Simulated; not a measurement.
# The crystal structure of H₂

H₂, cubic, space group Fm3̄m (No. 225), a = 6.177 Å. The picture shows the structure after relaxing cell and atoms with PBEsol.

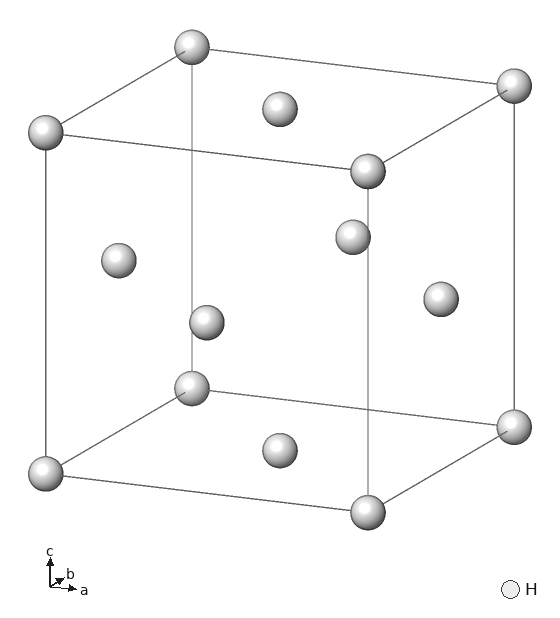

The picture shows more atoms than one cell owns: a corner is shared by eight cells, an edge by four and a face by two. That gives:

```
element        place  drawn  share of each  atoms
      H  at a corner      8            1/8      1
      H    on a face      6            1/2      3
```

So the cell holds 4 H.

Its volume is 235.67 Å³ and the atoms in it weigh 4.03 u, so the density is 4.03 × 1.6605 / 235.67 = 0.03 g/cm³.

The run says nothing on whether this crystal structure is the stable one.

Measured cost: 6.3 s on 4 threads of Arm Neoverse N1, shared host (cell relaxation, PBEsol, spin-polarised, H, 1 atom, k-mesh 6×6×6, cutoff 420 eV).
